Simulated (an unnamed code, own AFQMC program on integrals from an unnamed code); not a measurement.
# CH₂Ge (singlet): AFQMC on the coupled-cluster ladder at distance Ge1–C2 = 3.970 Å, cc-pVDZ

Aim: compute CH₂Ge (singlet) with auxiliary-field quantum Monte Carlo on the same integrals as coupled cluster, and set the energies side by side.

Computed with the unnamed code, Gaussian basis, and an in-house AFQMC program on its integrals; all values are calculated. Level: cc-pVDZ, frozen cores.

To be run: PBE (unrestricted); r2SCAN (unrestricted); PBE0 (unrestricted); B3LYP (unrestricted); wB97M-V (unrestricted); B2PLYP (unrestricted); CCSD(T) on RHF; CCSDT(Q) on RHF; Phaseless AFQMC, CISD trial on RHF; UHF; CCSD(T) on UHF; CCSDT(Q) on UHF; Phaseless AFQMC, CISD trial on UHF.

5 further runs of the same task are left out: 5 that didn't finish.

### 1 The system

The geometry derives from a PBE0/def2-TZVP stationary point (not a proven minimum). One bond is set to the value named and the two fragments are kept rigid. No spin-orbit coupling is included. The filled d shell of Ge may be among the frozen orbitals whatever the setting's name suggests; the logs give the count.

4 atoms, charge 0, spin multiplicity 1.

Atoms are counted from 1 here; the program's logs count them from 0.

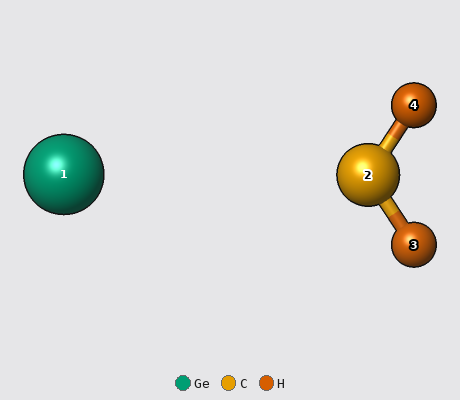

The geometry (germanium teal, carbon amber, hydrogen orange); atoms are numbered from 1 in the order of the file.

### 2 PBE (unrestricted)

Contents of in.yaml:

```yaml
crystal:
  periodic: [false, false, false]
  atoms:
    - {symbol: Ge, position_ang: [0.000000, 0.000000, 3.275299]}
    - {symbol: C, position_ang: [0.000000, 0.000000, -0.694702]}
    - {symbol: H, position_ang: [0.000000, -0.912198, -1.290298]}
    - {symbol: H, position_ang: [0.000000, 0.912198, -1.290298]}
basis:
  gaussian: {orbitals: cc-pVDZ}
magnetization: {spin_polarized: true, initial_magnetization: 0}
hamiltonian: {xc: {name: PBE}}
output: {orbitals: {seedname: orbitals}}
```

Started as:

```sh
$ dft run in.yaml --threads 1 --pin off --events-out ev --progress --plain --max-ram 1382MiB
```

Standard output:

```text
Functional definition: PBE
  name "PBE"
  cite "Perdew, Burke & Ernzerhof, Phys. Rev. Lett. 77, 3865 (1996) doi:10.1103/PhysRevLett.77.3865"
  parent pbe
  parameter kappa = 0.804
  parameter beta = 0.06672455060314922
  exchange = pbe_x(kappa = kappa, mu = beta*pi^2/3)
  correlation = pbe_c(beta = beta)
671 factors; their error is unknown
mean field evaluation 1: about -57532.6966 eV, gradient 5.7e1 eV
mean field evaluation 2: about -57210.9866 eV, gradient 7.4e1 eV
mean field evaluation 4: about -57517.8273 eV, gradient 7.1e1 eV
mean field evaluation 8: about -57568.9030 eV, gradient 1.4e0 eV
mean field evaluation 16: about -57569.1052 eV, gradient 1.2e0 eV
mean field evaluation 32: about -57570.1628 eV, gradient 2.2e-1 eV
mean field evaluation 64: about -57570.1667 eV, gradient 1.3e-5 eV
mean field evaluation 96: about -57569.7007 eV, gradient 3.1e-2 eV
mean field evaluation 128: about -57569.1114 eV, gradient 4.8e-5 eV
mean field evaluation 160: about -57569.1542 eV, gradient 5.8e-1 eV
mean field evaluation 192: about -57560.6876 eV, gradient 1.7e1 eV
mean field evaluation 224: about -57570.1627 eV, gradient 4.8e-1 eV
mean field -57570.16665548 eV, -2115.6646021285 hartree, gradient 2.6e-6 eV, S^2 1.798442; 14 other end points of the search recorded, 0 dependent functions left out
reference -57570.16668947 eV, -2115.6646033775 hartree; 20, 20 occupied and 31, 31 virtual orbitals, 671 factors
Total energy: -57570.16668947 eV, -2115.6646033775 hartree
```

Wall time 14 s (1 thread of Intel Xeon Platinum 8488C (Sapphire Rapids), shared host).

From the report: ⟨S²⟩ of the determinant 1.798 (pure singlet: 0.00). The determinant is far from a pure spin state, so its energy mixes those of several spin states (harmless only where they are near-degenerate, as at dissociation).

### 3 r2SCAN (unrestricted)

Changes to in.yaml since step 2:

```diff
@@ -10,3 +10,2 @@
 magnetization: {spin_polarized: true, initial_magnetization: 0}
-hamiltonian: {xc: {name: PBE}}
-output: {orbitals: {seedname: orbitals}}
+hamiltonian: {xc: {name: r2SCAN}}
```

The command is unchanged.

Standard output, shortened:

```text
Functional definition: r2SCAN
  name "r2SCAN"
  cite "Furness, Kaplan, Ning, Perdew & Sun, J. Phys. Chem. Lett. 11, 8208 (2020) doi:10.1021/acs.jpclett.0c02405"
  cite "Furness, Kaplan, Ning, Perdew & Sun, J. Phys. Chem. Lett. 11, 9248 (2020) doi:10.1021/acs.jpclett.0c03077"
  parent r2scan
[...]
671 factors; their error is unknown
[...]
mean field -57579.43369931 eV, -2116.0051597078 hartree, gradient 1.7e-6 eV, S^2 1.908295; 13 other end points of the search recorded, 0 dependent functions left out
reference -57579.43371006 eV, -2116.0051601027 hartree; 20, 20 occupied and 31, 31 virtual orbitals, 671 factors
Total energy: -57579.43371006 eV, -2116.0051601027 hartree
```

Run time: 42 s. Hardware: 1 thread of Intel Xeon Platinum 8488C (Sapphire Rapids), shared host.

From the report: ⟨S²⟩ of the determinant 1.908 (pure singlet: 0.00). The determinant is far from a pure spin state, so its energy mixes those of several spin states (harmless only where they are near-degenerate, as at dissociation).

### 4 PBE0 (unrestricted)

Changes to in.yaml since step 3:

```diff
@@ -10,2 +10,3 @@
 magnetization: {spin_polarized: true, initial_magnetization: 0}
-hamiltonian: {xc: {name: r2SCAN}}
+hamiltonian: {xc: {name: PBE0}}
+output: {orbitals: {seedname: orbitals}}
```

Launched as before.

Standard output, shortened:

```text
Functional definition: PBE0
  name "PBE0"
  cite "Adamo & Barone, J. Chem. Phys. 110, 6158 (1999) doi:10.1063/1.478522"
  cite "Perdew, Burke & Ernzerhof, Phys. Rev. Lett. 77, 3865 (1996) doi:10.1103/PhysRevLett.77.3865"
  parent pbe
[...]
550 factors; integrals over basis functions are off by at most 5.6e-4 eV
[...]
mean field -57571.90059703 eV, -2115.7283233050 hartree, gradient 2.5e-6 eV, S^2 1.912782; 8 other end points of the search recorded, 0 dependent functions left out
reference -57571.90062283 eV, -2115.7283242533 hartree; 20, 20 occupied and 31, 31 virtual orbitals, 550 factors
Total energy: -57571.90062283 eV, -2115.7283242533 hartree
```

Run time: 14 s. Hardware: 1 thread of Intel Xeon Platinum 8488C (Sapphire Rapids), shared host.

From the report: ⟨S²⟩ of the determinant 1.913 (pure singlet: 0.00). The determinant is far from a pure spin state, so its energy mixes those of several spin states (harmless only where they are near-degenerate, as at dissociation).

### 5 B3LYP (unrestricted)

Changes to in.yaml since step 4:

```diff
@@ -10,3 +10,2 @@
 magnetization: {spin_polarized: true, initial_magnetization: 0}
-hamiltonian: {xc: {name: PBE0}}
-output: {orbitals: {seedname: orbitals}}
+hamiltonian: {xc: {name: B3LYP}}
```

Same command.

Standard output, shortened:

```text
Functional definition: B3LYP
  name "B3LYP"
  cite "Stephens, Devlin, Chabalowski & Frisch, J. Phys. Chem. 98, 11623 (1994) doi:10.1021/j100096a001"
  cite "Becke, Phys. Rev. A 38, 3098 (1988) doi:10.1103/PhysRevA.38.3098"
  cite "Lee, Yang & Parr, Phys. Rev. B 37, 785 (1988) doi:10.1103/PhysRevB.37.785"
  cite "Vosko, Wilk & Nusair, Can. J. Phys. 58, 1200 (1980) doi:10.1139/p80-159"
[...]
550 factors; integrals over basis functions are off by at most 5.6e-4 eV
[...]
mean field -57581.75245072 eV, -2116.0903722501 hartree, gradient 7.2e-7 eV, S^2 1.859472; 16 other end points of the search recorded, 0 dependent functions left out
reference -57581.75266622 eV, -2116.0903801699 hartree; 20, 20 occupied and 31, 31 virtual orbitals, 550 factors
Total energy: -57581.75266622 eV, -2116.0903801699 hartree
```

Run time: 37 s. Hardware: 1 thread of Intel Xeon Platinum 8488C (Sapphire Rapids), shared host.

From the report: ⟨S²⟩ of the determinant 1.859 (pure singlet: 0.00). The determinant is far from a pure spin state, so its energy mixes those of several spin states (harmless only where they are near-degenerate, as at dissociation).

### 6 wB97M-V (unrestricted)

Changes to in.yaml since step 5:

```diff
@@ -10,2 +10,3 @@
 magnetization: {spin_polarized: true, initial_magnetization: 0}
-hamiltonian: {xc: {name: B3LYP}}
+hamiltonian: {xc: {name: wB97M-V}}
+output: {orbitals: {seedname: orbitals}}
```

The command is unchanged.

Standard output, shortened:

```text
Functional definition: wB97M-V
  name "wB97M-V"
  cite "Mardirossian & Head-Gordon, J. Chem. Phys. 144, 214110 (2016) doi:10.1063/1.4952647"
  cite "Becke, J. Chem. Phys. 107, 8554 (1997) doi:10.1063/1.475007"
  cite "Vydrov & Van Voorhis, J. Chem. Phys. 133, 244103 (2010) doi:10.1063/1.3521275"
  # Of w^i u^j: cxij and so on, Table III.
[...]
  gx(w, u) = 1 - cx + cx01*u + cx10*w
  gss(w, u) = css00 + css04*u^4 + css10*w + css20*w^2 + css43*w^4*u^3
  gos(w, u) = cos00 + cos10*w + (cos20 + cos21*u)*w^2 + (cos60 + cos61*u)*w^6
[...]
      + integral(e_c_pw_mod_opposite_spin*gos(b97_w_opposite, b97_u_opposite)) + vv10(b, c)
550 factors; integrals over basis functions are off by at most 5.6e-4 eV
161 factors; integrals over basis functions are off by at most 9.8e-6 eV
[...]
mean field -57576.53790733 eV, -2115.8987413152 hartree, gradient 1.8e-6 eV, S^2 1.936179; 8 other end points of the search recorded, 0 dependent functions left out
reference -57576.53794097 eV, -2115.8987425515 hartree; 20, 20 occupied and 31, 31 virtual orbitals, 550 factors
Total energy: -57576.53794097 eV, -2115.8987425515 hartree
```

It took 54 s on 1 thread of Intel Xeon Platinum 8488C (Sapphire Rapids), shared host; peak memory 0.26 GiB.

From the report: ⟨S²⟩ of the determinant 1.936 (pure singlet: 0.00). The determinant is far from a pure spin state, so its energy mixes those of several spin states (harmless only where they are near-degenerate, as at dissociation).

### 7 B2PLYP (unrestricted)

Changes to in.yaml since step 6:

```diff
@@ -10,3 +10,3 @@
 magnetization: {spin_polarized: true, initial_magnetization: 0}
-hamiltonian: {xc: {name: wB97M-V}}
-output: {orbitals: {seedname: orbitals}}
+hamiltonian: {xc: {name: B2PLYP}}
+correlation: {electrons: outside_noble_gas}
```

Same command.

Standard output, shortened:

```text
Functional definition: B2PLYP
  name "B2PLYP"
  cite "Grimme, J. Chem. Phys. 124, 034108 (2006) doi:10.1063/1.2148954"
  cite "Becke, Phys. Rev. A 38, 3098 (1988) doi:10.1103/PhysRevA.38.3098"
  cite "Lee, Yang & Parr, Phys. Rev. B 37, 785 (1988) doi:10.1103/PhysRevB.37.785"
[...]
550 factors; integrals over basis functions are off by at most 5.6e-4 eV
[...]
mean field -57566.61660016 eV, -2115.5341400018 hartree, gradient 1.1e-9 eV, S^2 1.953797; 10 other end points of the search recorded, 0 dependent functions left out
15 core orbitals not correlated: weight in the atoms' cores, before any rotation towards them, 1.000 or more for the frozen orbitals, at most 0.000 for the correlated occupied ones
reference -57566.61673738 eV, -2115.5341450443 hartree; 5, 5 occupied and 31, 31 virtual orbitals, 550 factors
second order -4.56413762 eV of doubles, -0.00000000 eV of singles
Total energy: -57567.84905453 eV, -2115.5794318645 hartree
```

It took 30 s on 1 thread of Intel Xeon Platinum 8488C (Sapphire Rapids), shared host.

From the report: ⟨S²⟩ of the determinant 1.954 (pure singlet: 0.00). The determinant is far from a pure spin state, so its energy mixes those of several spin states (harmless only where they are near-degenerate, as at dissociation).

### 8 CCSD(T) on RHF

Changes to in.yaml since step 7:

```diff
@@ -9,4 +9,3 @@
   gaussian: {orbitals: cc-pVDZ}
-magnetization: {spin_polarized: true, initial_magnetization: 0}
-hamiltonian: {xc: {name: B2PLYP}}
-correlation: {electrons: outside_noble_gas}
+magnetization: {spin_polarized: false}
+correlation: {method: ccsd_t, electrons: outside_noble_gas, hamiltonian_folder: ham}
```

Launched as before.

Standard output, shortened:

```text
Functional definition: HF
  name "HF"
  cite "Fock, Z. Phys. 61, 126 (1930) doi:10.1007/BF01340294"
  parent pbe
[...]
550 factors; integrals over basis functions are off by at most 5.6e-4 eV
[...]
mean field -57527.98344352 eV, -2114.1143976816 hartree, gradient 4.1e-9 eV, S^2 0.000000; 15 other end points of the search recorded, 0 dependent functions left out; unrestricted orbitals would lower it
[...]
determinant -57527.98344352 eV, -2114.1143976816 hartree, with singles and doubles -57533.73994817 eV, -2114.3259453258 hartree
determinant -57527.96709580 eV, -2114.1137969140 hartree, with singles and doubles -57533.73887224 eV, -2114.3259057858 hartree
determinant -57527.49581029 eV, -2114.0964774909 hartree, with singles and doubles -57533.44224429 eV, -2114.3150049099 hartree
determinant -57524.50220838 eV, -2113.9864646498 hartree, with singles and doubles -57530.37154951 eV, -2114.2021589581 hartree
determinant -57527.98344352 eV, -2114.1143976816 hartree, with singles and doubles -57533.82076085 eV, -2114.3289151369 hartree
determinant -57527.96709580 eV, -2114.1137969140 hartree, with singles and doubles -57533.75937271 eV, -2114.3266591644 hartree
determinant -57527.49581029 eV, -2114.0964774909 hartree, with no singles and doubles
unrestricted determinant -57529.86047007 eV, -2114.1833771351 hartree, S^2 1.7969
15 core orbitals not correlated: weight in the atoms' cores, before any rotation towards them, 1.000 or more for the frozen orbitals, at most 0.000 for the correlated occupied ones
reference -57527.98344352 eV, -2114.1143976816 hartree; 5, 5 occupied and 31, 31 virtual orbitals, 550 factors
second order -4.33571736 eV of doubles, -0.00000000 eV of singles
cycle   1  -5.83732024 eV  change   -2.9e-6 eV  update   4.0e-6
[...]
cycle  11  -5.83727870 eV  change    6.7e-6 eV  update   2.2e-6
perturbative correction -0.35765361 eV, -0.0131435277 hartree
WARN: in the space of 8 natural orbitals, full CI finds another state of this spin 1.429 eV below this run's state, or below the method's energy where it doesn't find this run's state
Total energy: -57534.17837583 eV, -2114.3420572450 hartree
```

It took 7 s on 1 thread of Intel Xeon Platinum 8488C (Sapphire Rapids), shared host.

From the report: correlation -6.1949 eV; T1 0.044; largest double amplitude 0.34. The report marks this result as in doubt.

This run also writes the integrals to the folder ham.

### 9 CCSDT(Q) on RHF

Changes to in.yaml since step 8:

```diff
@@ -10,2 +10,2 @@
 magnetization: {spin_polarized: false}
-correlation: {method: ccsd_t, electrons: outside_noble_gas, hamiltonian_folder: ham}
+correlation: {method: ccsdt_q, electrons: outside_noble_gas}
```

The command is unchanged.

Standard output, shortened:

```text
Functional definition: HF
  name "HF"
  cite "Fock, Z. Phys. 61, 126 (1930) doi:10.1007/BF01340294"
  parent pbe
[...]
936 factors; integrals over basis functions are off by at most 2.2e-7 eV
[...]
mean field -57527.98351768 eV, -2114.1144004070 hartree, gradient 1.4e-6 eV, S^2 0.000000; 15 other end points of the search recorded, 0 dependent functions left out; unrestricted orbitals would lower it
determinant -57527.98351768 eV, -2114.1144004070 hartree, with singles and doubles -57533.74000929 eV, -2114.3259475718 hartree
determinant -57527.96714571 eV, -2114.1137987483 hartree, with singles and doubles -57533.73891611 eV, -2114.3259073980 hartree
determinant -57527.49586183 eV, -2114.0964793849 hartree, with singles and doubles -57533.44228876 eV, -2114.3150065440 hartree
determinant -57524.50229866 eV, -2113.9864679677 hartree, with singles and doubles -57530.37171306 eV, -2114.2021649685 hartree
determinant -57527.98351768 eV, -2114.1144004070 hartree, with singles and doubles -57533.82076995 eV, -2114.3289154712 hartree
determinant -57527.96714571 eV, -2114.1137987483 hartree, with singles and doubles -57533.75944822 eV, -2114.3266619391 hartree
determinant -57527.49586183 eV, -2114.0964793849 hartree, with no singles and doubles
unrestricted determinant -57529.86052512 eV, -2114.1833791582 hartree, S^2 1.7969
15 core orbitals not correlated: weight in the atoms' cores, before any rotation towards them, 1.000 or more for the frozen orbitals, at most 0.000 for the correlated occupied ones
reference -57527.98351768 eV, -2114.1144004070 hartree; 5, 5 occupied and 31, 31 virtual orbitals, 936 factors
second order -4.33573673 eV of doubles, -0.00000000 eV of singles
cycle   1  -5.19838753 eV  change   -8.6e-1 eV  update   8.8e-2
[...]
cycle  65  -6.04465932 eV  change   -1.6e-7 eV  update   6.1e-7
perturbative correction -0.00634153 eV, -0.0002330468 hartree
WARN: these amplitudes may be one of several solutions (largest doubles amplitude 0.91, level shift 0.00 eV)
WARN: in the space of 8 natural orbitals, full CI finds another state of this spin 0.278 eV below this run's state, or below the method's energy where it doesn't find this run's state
Total energy: -57534.03451853 eV, -2114.3367705867 hartree
```

It took 17 s on 1 thread of Intel Xeon Platinum 8488C (Sapphire Rapids), shared host.

From the report: correlation -6.0510 eV; T1 0.009; largest double amplitude 0.91. The report flags that the cluster equations may have other roots.

### 10 Phaseless AFQMC, CISD trial on RHF

It reads the integrals that the CCSD(T) run on this determinant wrote.

Started as:

```sh
$ afqmc ham --method phaseless --trial cisd --walkers 60 --populations 1 --least-time 40 --time-step 0.005 --steps-per-block 50 --equilibration-blocks 40 --max-blocks 300 --target-error 0.00076 --factor-cut 1e-05 --seed 2137 --release-times 0.24,0.51,0.99,1.62,2.4 --release-step 0.03 --release-every 4 --taylor-order 6
```

Standard output:

```text
orbitals 36  electrons 5 5  factors 249 of 550
reference energy -2114.11439768 Eh
CCSD correlation -0.21451574 Eh in 28 cycles, weight of the determinant in the CISD state 0.6361
energy of the start -2114.328913 Eh
 block  time / (1/Eh)  mean weight  energy / Eh
     1     0.250  0.9992  -2114.324952
     2     0.500  1.0006  -2114.324748
     3     0.750  0.9978  -2114.326282
     4     1.000  1.0007  -2114.327560
     5     1.250  0.9989  -2114.326781
     6     1.500  1.0014  -2114.326532
     7     1.750  0.9986  -2114.326469
     8     2.000  0.9988  -2114.326164
     9     2.250  0.9981  -2114.328306
    10     2.500  0.9996  -2114.332288
    17     4.250  1.0004  -2114.329453
    25     6.250  0.9996  -2114.330297
    33     8.250  1.0002  -2114.332441
    41    10.250  1.0005  -2114.332062
    49    12.250  1.0015  -2114.333223
    57    14.250  1.0012  -2114.333608
    65    16.250  0.9997  -2114.340262
    73    18.250  1.0003  -2114.335158
    81    20.250  0.9991  -2114.332453
    89    22.250  1.0005  -2114.337043
    97    24.250  0.9998  -2114.362540
   105    26.250  1.0013  -2114.330302
   113    28.250  1.0019  -2114.339992
   121    30.250  1.0010  -2114.350523
   129    32.250  1.0027  -2114.360553
   137    34.250  0.9987  -2114.331654
   145    36.250  1.0043  -2114.342356
   153    38.250  1.0008  -2114.345418
   161    40.250  1.0003  -2114.339152
   169    42.250  1.0016  -2114.351222
   177    44.250  1.0030  -2114.331444
   185    46.250  1.0004  -2114.350786
   193    48.250  1.0005  -2114.326738
   201    50.250  0.9972  -2114.346793
   209    52.250  1.0038  -2114.338963
   217    54.250  1.0021  -2114.369118
   225    56.250  1.0008  -2114.356180
   233    58.250  1.0000  -2114.351344
   241    60.250  0.9996  -2114.343561
   249    62.250  1.0022  -2114.335742
   257    64.250  1.0003  -2114.355901
   265    66.250  0.9983  -2114.344224
   273    68.250  0.9995  -2114.352339
   281    70.250  1.0019  -2114.364106
   289    72.250  0.9984  -2114.352948
   297    74.250  1.0001  -2114.341022
   305    76.250  0.9993  -2114.338917
   313    78.250  0.9994  -2114.345056
   321    80.250  0.9997  -2114.347541
   329    82.250  0.9992  -2114.352055
   337    84.250  1.0006  -2114.327404
blocks merged  error / Eh  count
     1  0.000811  300
     2  0.000985  150
     4  0.001214  75
     8  0.001457  37
    16  0.001731  18
    32  0.002189  9
released: time / (1/Eh)  energy / Eh  error  mean overlap
  0.24  -2114.342298  0.001840  0.9898
  0.51  -2114.342226  0.001634  0.9889
  0.99  -2114.340854  0.002369  0.9745
  1.62  -2114.343066  0.002811  0.9785
  2.40  -2114.347608  0.004495  0.9882
energy -2114.342947 +/- 0.001731 Eh
```

Energy -57534.2026 ± 0.0471 eV. The run doesn't count as converged. Caveats: constraint bias not in the error; halves of the run differ; error above the target; lower state. The error still grows with block length (0.0397 to 0.0596 eV), so the bar may be too small.

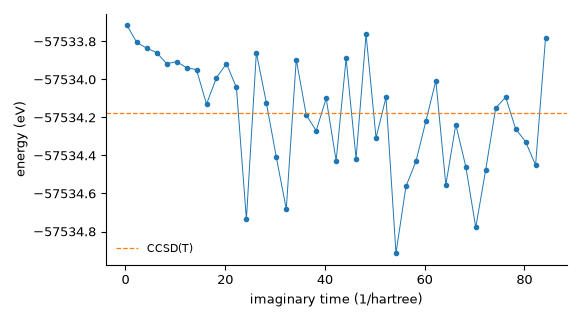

Block energies along the walk.

### 11 UHF

Changes to in.yaml since step 9:

```diff
@@ -9,3 +9,4 @@
   gaussian: {orbitals: cc-pVDZ}
-magnetization: {spin_polarized: false}
-correlation: {method: ccsdt_q, electrons: outside_noble_gas}
+magnetization: {spin_polarized: true, initial_magnetization: 0}
+hamiltonian: {xc: hf}
+output: {orbitals: {seedname: orbitals}}
```

Started as:

```sh
$ dft run in.yaml --threads 1 --pin off --events-out ev --progress --plain --max-ram 1382MiB
```

Standard output, shortened:

```text
Functional definition: HF
  name "HF"
  cite "Fock, Z. Phys. 61, 126 (1930) doi:10.1007/BF01340294"
  parent pbe
[...]
550 factors; integrals over basis functions are off by at most 5.6e-4 eV
[...]
mean field -57530.68142879 eV, -2114.2135468115 hartree, gradient 1.6e-6 eV, S^2 2.020473; 8 other end points of the search recorded, 0 dependent functions left out
reference -57530.68142879 eV, -2114.2135468115 hartree; 20, 20 occupied and 31, 31 virtual orbitals, 550 factors
Total energy: -57530.68142879 eV, -2114.2135468115 hartree
```

Wall time 4.5 s (1 thread of Intel Xeon Platinum 8488C (Sapphire Rapids), shared host).

From the report: ⟨S²⟩ of the determinant 2.020 (pure singlet: 0.00). The determinant is far from a pure spin state, so its energy mixes those of several spin states (harmless only where they are near-degenerate, as at dissociation).

(Part 1 of 2 ends here.)
